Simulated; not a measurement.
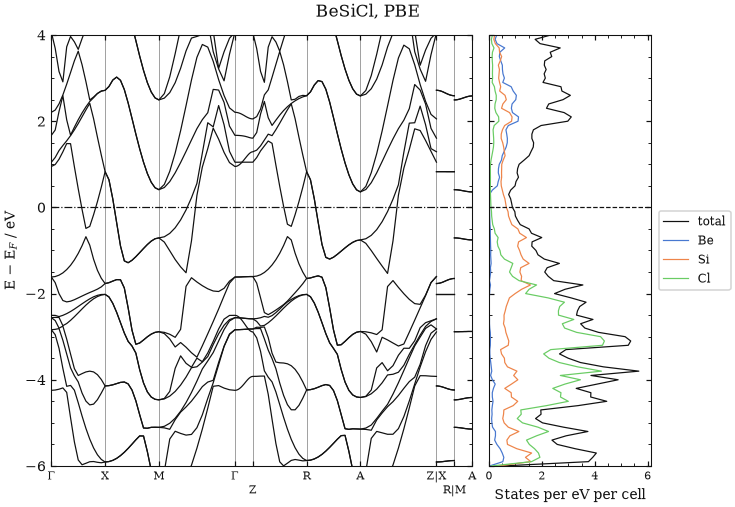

Band structure and density of states. Energies are counted from the Fermi level. The partial curves are projected on Löwdin-orthogonalised atomic shells; they sum to less than the total at higher energies, where shells without a projector contribute.

Which Bravais lattice do the labels of the path belong to?

Answer. A primitive tetragonal lattice: the path Γ–X–M–Γ–Z–R–A–Z|X–R|M–A runs through the special points of its Brillouin zone.

Structure: BeSiCl, space group P4/nmm, 6 atoms in the cell.

DFT PBE, scalar-relativistic, plane waves, PAW, no spin polarisation, 12×12×4 k mesh, 420 eV cutoff, Gaussian smearing of 0.1 eV.

Metal, semiconductor or insulator?

Answer. A metal: 2 bands cross the Fermi level along this path.

What is the density of states at the Fermi level?

Answer. The density of states at the Fermi level is about 0.91 per eV and cell (mean within 0.25 eV), or 0.15 per atom.

Which levels at Γ lie nearest to the Fermi level?

Answer. At Γ the nearest levels lie 1.62 eV below and 0.95 eV above the Fermi level.

Which states dominate at the Fermi level?

Answer. By projected weight, the states within 0.3 eV of the Fermi level are Si (85 %).

The structure is an invented one, so it need not be a known or stable phase.

The PBE single point behind this (6 atoms in its input) needed 65 s (wall time) on one thread of Arm Neoverse V2, with a peak memory of 0.51 GiB. Launch command: `dft run input.yaml --threads 1 --pin off --max-ram 2048MiB --backend cpu --events-out ev --progress --plain --runs-dir out`. The host was shared, and the program was a development build.
